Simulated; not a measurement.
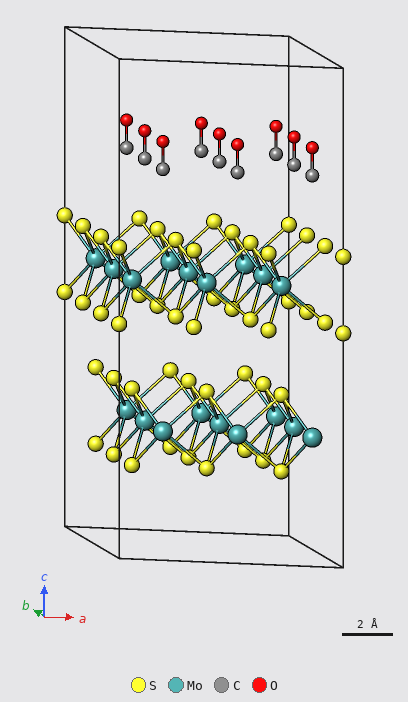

The input geometry (ball-and-stick view of the 3 × 3 repeat of the cell, with the vacuum cut short, seen slightly off an axis). An atom can appear more than once, as a periodic image. Near neighbours in the periodic cell (some may lie outside the picture): S has 3 Mo at 2.40 Å; Mo has 6 S at 2.40 Å; C has 1 O at 1.14 Å; O has 1 C at 1.14 Å.

**Single-point calculation of Mo₂CS₄O**

Mo₂CS₄O (slab, 8 atoms in the cell), computed with DFT, PBE, dispersion d3bj, plane waves, PAW, no spin polarisation.

The structure derives from an entry of the Crystallography Open Database.

**The program's output**
```
Engine: dft, aarch64-unknown-linux-gnu
Pseudopotentials: kind: paw
Pseudopotential: S, paw, valence charge 6, recommended cutoff 420 eV (normal), S.paw
Pseudopotential: Mo, paw, valence charge 14, recommended cutoff 420 eV (normal), Mo.paw
Pseudopotential: C, paw, valence charge 4, recommended cutoff 420 eV (normal), C.paw
Pseudopotential: O, paw, valence charge 6, recommended cutoff 420 eV (normal), O.paw
Functional definition: PBE
  parameter kappa = 0.804
  parameter beta = 0.06672455060314922
  exchange = pbe_x(kappa = kappa, mu = beta*pi^2/3)
  correlation = pbe_c(beta = beta)
Crystal: 8 atoms, lattice volume = 252.025 Å³
Basis set: ecut = 420 eV, 4837 PW (Γ), exchange–correlation on 48×48×400 points (8 copies of the dense FFT grid, shifted against one another)
Bands: 39, of which v1, the nominal top of the filled ones, is band 31 counted from 1 (30 counted from 0)
Symmetry: 6 space group operations
Space group: P3m1 (ITA 156), of the structure as read, at distance tolerance 6.3e-5 Å
k-points: 12 of 81 (time reversal used)
Non-local potential: S, projectors of the file, l = 0: 2, l = 1: 2, l = 2: 2
Non-local potential: Mo, projectors of the file, l = 0: 3, l = 1: 2, l = 2: 2, l = 3: 1
Non-local potential: C, projectors of the file, l = 0: 2, l = 1: 2, l = 2: 1
Non-local potential: O, projectors of the file, l = 0: 2, l = 1: 2, l = 2: 1
PAW form: soft (Blöchl's): semilocal exchange-correlation on the pseudo side does not see the compensation charge
PAW one-centre angular grid: S, 110 points (default); XC on 64 Gauss nodes
PAW one-centre angular grid: Mo, 590 points (default); XC on 64 Gauss nodes
PAW one-centre angular grid: C, 110 points (default); XC on 64 Gauss nodes
PAW one-centre angular grid: O, 110 points (default); XC on 64 Gauss nodes
Initial density: superposition of atomic densities (chi_scale 0, normalization cell), built separately for each of the 3 bonded fragments (scf.initial_density.interfragment_charge_transfer: auto; true builds it for the cell as a whole; a typed value also counts as a typed key of the start: scf.initial_density.chi_scale says what that changes, if anything)
Initial wavefunctions: pseudopotential atomic-orbital guess
Functional: x = pbe(κ = 0.804, μ = 0.2195149727645171), c = pbe(β = 0.06672455060314922)
SCF iter   1: F=—  HF=-14348.085445 eV  |F-HF|=—  |Δ(HF+E_count)|=         —  Δρ=6.90e-2  dr2=1.50e1  ethr=3.10e-3  p=-0.001 e·Å  D=-4.23e-4 V/Å  ΔV_dip=0.01 eV  dr2_dipole=3.20e-3  V_vac-E_F(+/−)=5.27/5.26 eV  ⟨swp⟩=9.2  Hψ=2382  notcnv=0
efield: sawtooth ramp at fractional position 0.9995 (placed from the atoms, in the widest stretch of the axis that holds none; the zero of the levels goes with the place), width 0.0400; the density the first Hamiltonian is built on has a dipole p = -0.001 e·Å; the dipole correction subtracts the counter field D = -4.23e-4 V/Å, which shifts the + side's vacuum level by +0.01 eV against the − side's; the planar-averaged density in the ramp window peaks in size at 5.1e-6 e/Å³
preconditioner: auto → Resta (q_TF=auto, 2.160 Å⁻¹)  ε∞=4.0  [insulator: Δε(μ)=0.944 eV  Ē_g=8.934 eV  σ=0.050 eV  W_gap=1.00  n_scr=20 (ndim 8)  ℏωp=15.5 eV  f_vac=0.444  D(μ)=0.00/eV (n_scr^D=0)  ε∞_Penn≈4.0  vacuum switching on, ρ_ref=5.8e-3 e/Å³]
SCF iter   2: F=—  HF=-14345.400193 eV  |F-HF|=—  |Δ(HF+E_count)|=    2.69e0  Δρ=3.30e-2  dr2=5.88e0  ethr=3.10e-3  p=-0.013 e·Å  D=-9.49e-3 V/Å  ΔV_dip=0.28 eV  dr2_dipole=1.94e-2  V_vac-E_F(+/−)=6.52/6.25 eV  ⟨swp⟩=3.2  Hψ=1097  notcnv=0  defer=30
SCF iter   3: F=—  HF=-14344.636813 eV  |F-HF|=—  |Δ(HF+E_count)|=   7.63e-1  Δρ=1.71e-2  dr2=5.71e-1  ethr=3.10e-3  p=0.005 e·Å  D=3.64e-3 V/Å  ΔV_dip=-0.11 eV  dr2_dipole=1.51e-3  V_vac-E_F(+/−)=5.21/5.31 eV  ⟨swp⟩=3.4  Hψ=918  notcnv=0  defer=24
SCF iter   4: F=—  HF=-14344.494435 eV  |F-HF|=—  |Δ(HF+E_count)|=   1.42e-1  Δρ=3.67e-3  dr2=5.61e-2  ethr=9.21e-4  p=0.022 e·Å  D=1.60e-2 V/Å  ΔV_dip=-0.47 eV  dr2_dipole=4.53e-6  V_vac-E_F(+/−)=4.64/5.11 eV  ⟨swp⟩=2.0  Hψ=908  notcnv=0  defer=28
SCF iter   5: F=—  HF=-14344.492577 eV  |F-HF|=—  |Δ(HF+E_count)|=   1.86e-3  Δρ=3.29e-3  dr2=3.18e-2  ethr=9.05e-5  p=0.021 e·Å  D=1.54e-2 V/Å  ΔV_dip=-0.45 eV  dr2_dipole=2.22e-3  V_vac-E_F(+/−)=4.42/4.87 eV  ⟨swp⟩=2.8  Hψ=796  notcnv=0  defer=28
SCF iter   6: F=—  HF=-14344.487544 eV  |F-HF|=—  |Δ(HF+E_count)|=   5.03e-3  Δρ=6.09e-4  dr2=1.99e-3  ethr=5.12e-5  p=0.029 e·Å  D=2.07e-2 V/Å  ΔV_dip=-0.60 eV  dr2_dipole=2.69e-5  V_vac-E_F(+/−)=4.31/4.91 eV  ⟨swp⟩=2.5  Hψ=835  notcnv=0  defer=27
SCF iter   7: F=—  HF=-14344.487641 eV  |F-HF|=—  |Δ(HF+E_count)|=   9.71e-5  Δρ=4.80e-4  dr2=1.67e-3  ethr=3.21e-6  p=0.031 e·Å  D=2.20e-2 V/Å  ΔV_dip=-0.65 eV  dr2_dipole=1.78e-4  V_vac-E_F(+/−)=4.24/4.89 eV  ⟨swp⟩=2.4  Hψ=774  notcnv=0  defer=24
SCF iter   8: F=—  HF=-14344.487479 eV  |F-HF|=—  |Δ(HF+E_count)|=   1.63e-4  Δρ=2.90e-4  dr2=4.42e-4  ethr=2.69e-6  p=0.033 e·Å  D=2.35e-2 V/Å  ΔV_dip=-0.69 eV  dr2_dipole=2.31e-6  V_vac-E_F(+/−)=4.23/4.92 eV  ⟨swp⟩=2.0  Hψ=532  notcnv=0  defer=24
SCF iter   9: F=—  HF=-14344.487422 eV  |F-HF|=—  |Δ(HF+E_count)|=   5.72e-5  Δρ=4.37e-5  dr2=7.29e-6  ethr=7.13e-7  p=0.033 e·Å  D=2.35e-2 V/Å  ΔV_dip=-0.69 eV  dr2_dipole=5.40e-7  V_vac-E_F(+/−)=4.22/4.91 eV  ⟨swp⟩=2.0  Hψ=575  notcnv=0  defer=24
SCF iter  10: F=—  HF=-14344.487216 eV  |F-HF|=—  |Δ(HF+E_count)|=   2.06e-4  Δρ=2.69e-5  dr2=1.04e-5  ethr=1.18e-8  p=0.033 e·Å  D=2.38e-2 V/Å  ΔV_dip=-0.70 eV  dr2_dipole=1.70e-6  V_vac-E_F(+/−)=4.22/4.91 eV  ⟨swp⟩=2.8  Hψ=836  notcnv=0  defer=24
SCF iter  11: F=—  HF=-14344.487215 eV  |F-HF|=—  |Δ(HF+E_count)|=   7.86e-7  Δρ=1.52e-5  dr2=2.85e-6  ethr=1.18e-8  p=0.033 e·Å  D=2.36e-2 V/Å  ΔV_dip=-0.69 eV  dr2_dipole=4.20e-7  V_vac-E_F(+/−)=4.22/4.91 eV  ⟨swp⟩=2.0  Hψ=586  notcnv=0  defer=24
SCF iter  12: F=—  HF=-14344.487215 eV  |F-HF|=—  |Δ(HF+E_count)|=   1.41e-7  Δρ=6.35e-6  dr2=4.19e-7  ethr=4.59e-9  p=0.033 e·Å  D=2.37e-2 V/Å  ΔV_dip=-0.69 eV  dr2_dipole=6.17e-8  V_vac-E_F(+/−)=4.22/4.91 eV  ⟨swp⟩=2.0  Hψ=485  notcnv=0  defer=24
SCF iter  13: F=-14344.487215 eV  HF=-14344.487215 eV  |F-HF|=4.14e-8  |Δ(HF+E_count)|=   3.10e-9  Δρ=2.24e-6  dr2=4.70e-8  ethr=1.61e-10  p=0.033 e·Å  D=2.37e-2 V/Å  ΔV_dip=-0.69 eV  dr2_dipole=1.50e-9  V_vac-E_F(+/−)=4.22/4.91 eV  ⟨swp⟩=12.8  Hψ=2153  notcnv=0
SCF 1 converged in 13 iterations: F = -14344.487215 eV  dr2 = 4.70e-8
  greatest PAW one-centre occupation: 0.998 electrons in one spin orbital (limit 2), on the Mo atom at site 4 (counted from 0), in its partial waves of l = 0
```

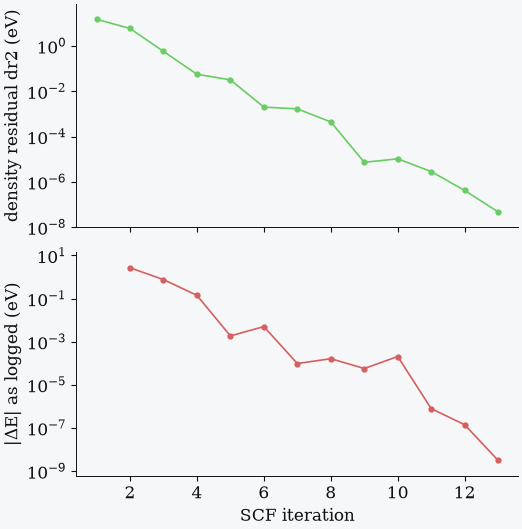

Convergence of the self-consistent field: density residual dr2 and size of the energy change against the SCF iteration. The residual falls almost steadily, with no more than small rises.

```
SCF converged after 13 iterations
Free energy (F): -14344.487215 eV
Harris-Foulkes:  -14344.487215 eV  (|F-HF|=4.14e-8)
Internal energy: -14344.487215 eV  (E = F + TS)
E sigma→0 (E₀):  -14344.487215 eV
Fermi energy:    3.069016 eV
Dipole field:    D = 0.023717 V/Å  (p = 0.033032 e·Å, saw-weighted, corrected)
Work function:   Φ+ = 4.2185 eV   Φ− = 4.9128 eV
Levels:          The Fermi level and band energies are counted from a zero that moves with the ramp; work functions are not
--- Per-component energies (eV) ---
  E_band       = -822.939143
  E_kinetic    = 1567.992822
  E_local      = -53462.806752  (includes V_loc(G=0)·N_el)
  E_nonlocal   = 476.442345
  E_hartree    = 25950.713141
  E_xc         = -875.321957
  E_vxc        = -958.672347  (∫ρ·V_xc dr)
  E_paw        = -9059.880806  (= ΣΔE_a)
  E_vpaw       = -348.461919  (= ΣTr[D̂ρ^β])
  E_aug_tail   = 0.002526  (compensation charges beyond the density's cutoff)
  E_efield     = 0.000392  (sawtooth field / dipole correction)
  E_vefield    = 1.150861  (∫n·V_field dr)
  E_ewald      = 21060.878261
  E_disp       = -2.507187  (pairwise vdW)
  E_smearing   = -0.000000  (= −TS)
  E_closure    = 0.000000  (closes the sum)
  Σ components = -14344.487215   (vs F -14344.487215, Δ=0.00e0)
--- Forces (eV/Å), atoms counted from 1 ---
  atom   1  S      0.00000000    -0.00000000    -0.06260509
  atom   2  Mo    -0.00000000     0.00000000     0.03944475
  atom   3  S      0.00000000    -0.00000000     0.02241266
  atom   4  S      0.00000000    -0.00000000    -0.00105932
  atom   5  Mo     0.00000000     0.00000000     0.00101833
  atom   6  S     -0.00000000    -0.00000000     0.00039977
  atom   7  C     -0.00000000     0.00000000    -0.00154245
  atom   8  O      0.00000000     0.00000000     0.00189620
  max |Σ_I F_I| component: 3.51e-5 eV/Å
--- Band table (eV; the first three rows and the last of 12) ---
  k-point 0: bands = ["-58.8547", "-58.7763", "-33.0149", "-32.9370", "-32.7721", "-32.7721", "-32.6943", "-32.6943", "-22.4738", "-12.3069", "-12.1033", "-11.0223", "-10.7252", "-7.5220", "-4.1742", "-4.1742", "-4.1072", "-3.5504", "-3.0285", "-0.6197", "-0.6197", "-0.5486", "-0.5486", "-0.3736", "0.5057", "0.5057", "0.5817", "0.5817", "0.8225", "1.7939", "2.5713", "4.7814", "4.7814", "4.8781", "4.8781", "5.0390", "5.0390", "5.1470", "5.1470"]
  k-point 1: bands = ["-58.8497", "-58.7713", "-33.0052", "-32.9273", "-32.8213", "-32.7832", "-32.7436", "-32.7055", "-22.4501", "-12.1189", "-11.9167", "-10.9360", "-10.6537", "-7.4725", "-4.4719", "-4.2135", "-3.8862", "-3.3344", "-2.8172", "-1.0201", "-0.9477", "-0.8127", "-0.4259", "-0.3535", "-0.2189", "0.2180", "0.2974", "0.7272", "1.2080", "1.7413", "2.2822", "4.6052", "4.6296", "4.6954", "4.7894", "4.8292", "4.9487", "5.1017", "5.2182"]
  k-point 2: bands = ["-58.8372", "-58.7588", "-32.9806", "-32.9441", "-32.9026", "-32.8665", "-32.8114", "-32.7336", "-22.3892", "-11.6049", "-11.4111", "-10.7005", "-10.4615", "-7.3450", "-4.9857", "-4.3093", "-3.4534", "-2.9601", "-2.4692", "-1.7723", "-1.6806", "-1.5079", "-1.1779", "-0.3676", "-0.2819", "0.0784", "0.1584", "0.5605", "1.0140", "1.3538", "1.5147", "4.0596", "4.4092", "4.4529", "4.5772", "4.7957", "5.1136", "5.1680", "5.6519"]
  k-point 11: bands = ["-58.8069", "-58.7285", "-33.0799", "-33.0334", "-33.0025", "-32.9558", "-32.9210", "-32.8430", "-22.2394", "-9.9938", "-9.9507", "-9.9242", "-9.8642", "-7.0290", "-5.2732", "-5.2726", "-3.5520", "-3.4822", "-2.7512", "-2.6425", "-2.1929", "-2.1717", "-1.6107", "-1.5772", "-1.4822", "-0.9615", "-0.8883", "-0.2862", "-0.0910", "1.9701", "2.0547", "3.7445", "3.8187", "4.2521", "4.2554", "4.9873", "5.0004", "5.6491", "5.7328"]
```

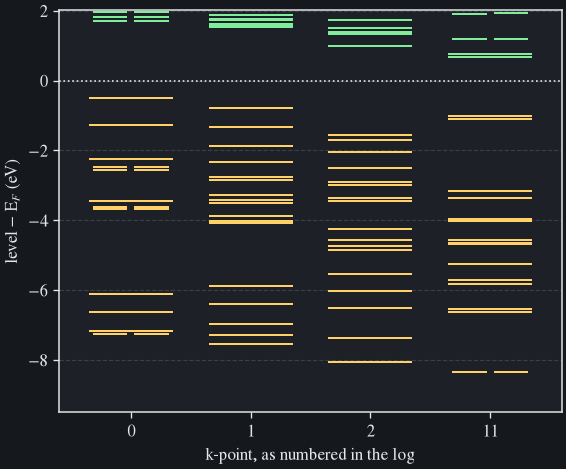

Kohn–Sham levels near the Fermi level (dotted) at the few k-points that the log prints; levels within 0.02 eV of each other stand side by side. Among these points the highest filled and lowest empty levels are 1.17 eV apart; the gap on the full mesh, 1.00 eV, has an edge at a point that isn't printed.

The run was set up as follows.

**Input file**
```yaml
crystal:
  lattice:
    - [3.1529487523, 0.0, 0.0]
    - [-1.5764743761, 2.7305337163, 0.0]
    - [0.0, 0.0, 29.2737674148]
  atoms:
    - { symbol: S, position: [0.3333333333, 0.6666666667, 0.2903623534] }
    - { symbol: Mo, position: [0.6666666667, 0.3333333333, 0.343802079] }
    - { symbol: S, position: [0.3333333333, 0.6666666667, 0.3971894787] }
    - { symbol: S, position: [0.0, 0.0, 0.495809538] }
    - { symbol: Mo, position: [0.3333333333, 0.6666666667, 0.5492736715] }
    - { symbol: S, position: [0.0, 0.0, 0.6027388716] }
    - { symbol: C, position: [0.6666666667, 0.3333333333, 0.709769922] }
    - { symbol: O, position: [0.6666666667, 0.3333333333, 0.7485601434] }
basis:
  ecutwfc: 420
kpoints:
  mp_grid: { grid: [9, 9, 1] }
hamiltonian:
  xc: pbe
  dispersion: d3bj
scf:
  occupations: { method: gaussian, width: 0.05 }
  initial_density: { chi_scale: 0.0 }
output:
  forces: true
  eigenvalues: true
efield:
  axis: 3
  dipole_correction: true
  ramp_width: 0.04
```

Command:
```bash
dft run input.yaml --threads 2 --pin off --max-ram 5120MiB --backend cpu --events-out ev --progress --plain --runs-dir out
```

**Summary**

```csv
quantity,value
outcome,converged
electrons treated,62
free energy,−14344.4872 eV
Fermi energy,3.069 eV
gap on the k-point mesh,1.00 eV
largest force (length of the vector),0.063 eV/Å
hardware,"2 threads of Arm Neoverse V1, 24 GiB of memory available, shared host"
wall time,8.6 s (CPU time 17 s)
peak memory,0.48 GiB
```

Settings chosen away from the usual ones: scf.initial_density.chi_scale set to 0.0.
